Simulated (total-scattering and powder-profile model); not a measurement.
# Peak widths in the powder pattern of LiTiCrO₄: size and strain

LiTiCrO₄, orthorhombic, space group Pmc2₁ (No. 26); a = 2.985 Å, b = 5.057 Å and c = 9.648 Å (computed by DFT). The lines were simulated for Cu Kα₁ and Kα₂ radiation with everything equal but the crystallites: large ones, ones of 100 nm and 8 nm, and ones with a microstrain of 0.2 %. The left panel shows the shape that the simulation gives one line, without its neighbours; the right one shows the widths of all lines. All widths are those of the Kα₁ line alone; the Kα₂ line beside it widens the peak that is measured.

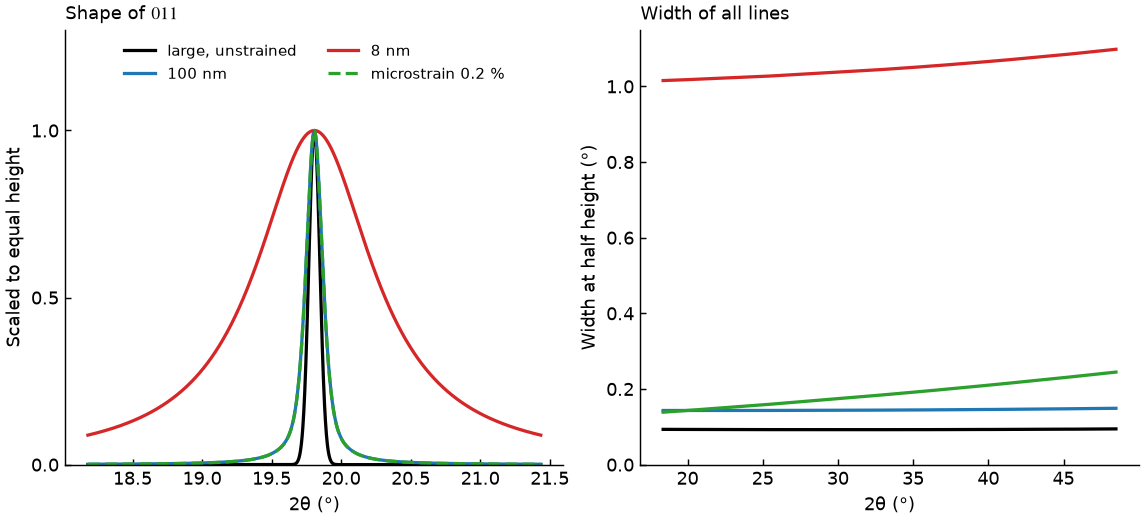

(011) at 19.8° is 0.093° wide for large, unstrained crystallites, which is the instrument's share, and 1.018° for crystallites of 8 nm. Scherrer's formula D = 0.9λ/(β cos θ), with the difference of 0.924° as β, gives 8.7 nm against the 8 nm put in; the two widths don't simply add, since the instrument's part is Gaussian and that of the size Lorentzian. Microstrain, a spread of the lattice constants, broadens lines by 4ε tan θ and so acts most at high angles (0.139° to 0.245° wide over this range at 0.2 %), while the size broadens them by 1/cos θ, nearly evenly at low angles. That difference tells the two apart. The structure is taken as given: this run doesn't tell whether it is the form that the compound takes at room conditions.
